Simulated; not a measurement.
# How the valence spectrum of YbSn changes with photon energy

YbSn in the tetragonal space group P4/mmm; a = 3.507 Å and c = 4.400 Å. Computed with LDA+U (a plane-wave cutoff of 420 eV and 8 × 8 × 8 k-points). An effective U acts on Yb f (6 eV). Each shell's density of states is weighted with its atomic cross section and its angular factor (linearly polarised light, analyser at 10°) and broadened (Gaussian of 0.6 eV, Lorentzian of 0.2 eV).

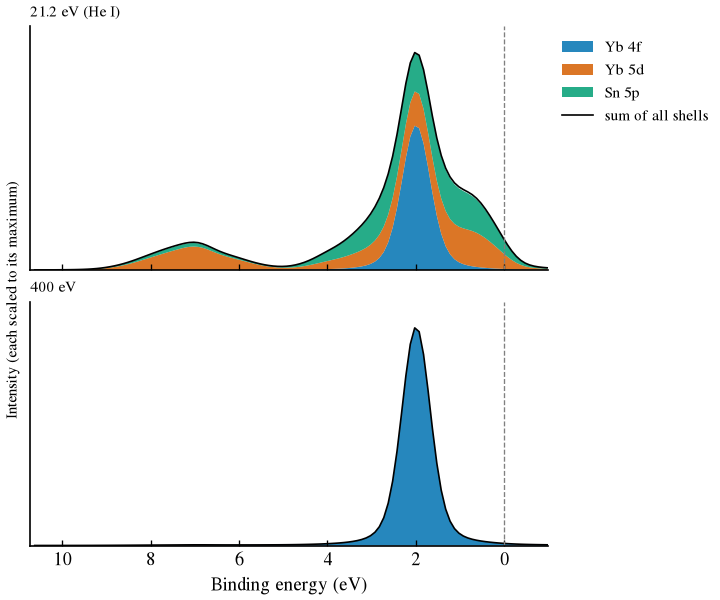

At 21.2 eV the plotted intensity is a mix of Yb 5d (37 %), Sn 5p (32 %) and Yb 4f (30 %). At 400 eV the plotted intensity is Yb 4f alone. The share of Yb 4f grows the most on going to the higher photon energy.

Measured spectra hold satellites and a background too, and their peaks are shifted by self-energy effects. Spin–orbit coupling is left out; it splits the Yb 4f level in two, over 1 eV apart. The structure is taken as given: this run doesn't tell whether it is the form that the compound takes at room conditions.

Measured cost: 8.6 min on 2 threads of Arm Neoverse V1, shared host (SCF, states at listed k-points and DOS, LDA+U, spin-polarised, YbSn, 4 atoms, k-mesh 8×8×8, cutoff 420 eV).
